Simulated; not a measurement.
# Neighbours in RbCOF₃, shell by shell

RbCOF₃ (space group P2₁/c, No. 14), with a = 5.714 Å, b = 7.408 Å, c = 8.958 Å and β = 91.3°. This is the relaxed structure, by PBEsol.

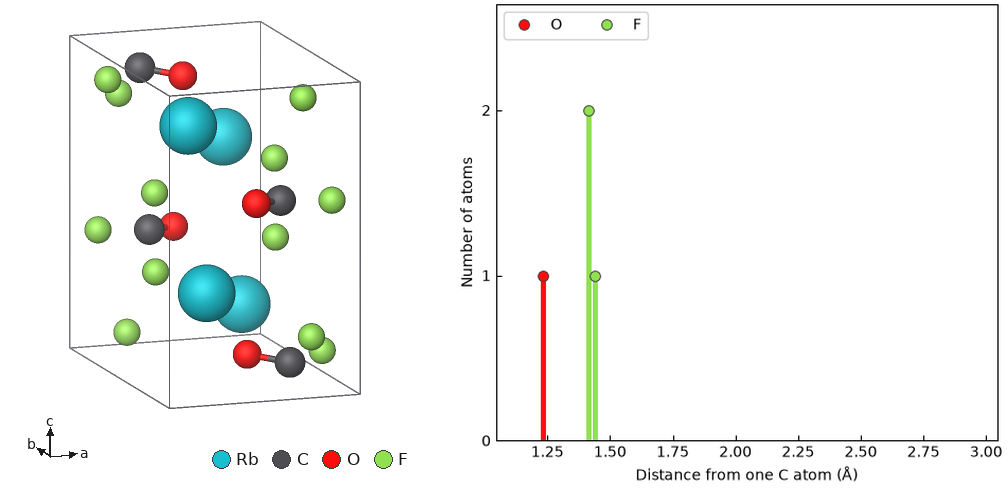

Counting outward from one C, the atoms come in shells: 1 O at 1.23 Å, 2 F at 1.41 Å and 1 F at 1.44 Å. These are the distances at which a pair distribution function of the crystal peaks.

| distance (Å) | element | atoms |
| --- | --- | --- |
| 1.230 | O | 1 |
| 1.412 | F | 2 |
| 1.441 | F | 1 |

The run says nothing on whether this crystal structure is the stable one.

Measured cost: 2.3 min on 4 threads of Intel Xeon Platinum 8488C (Sapphire Rapids), shared host (cell relaxation, PBEsol, RbCOF3, 24 atoms, k-mesh 5×4×3, cutoff 420 eV).
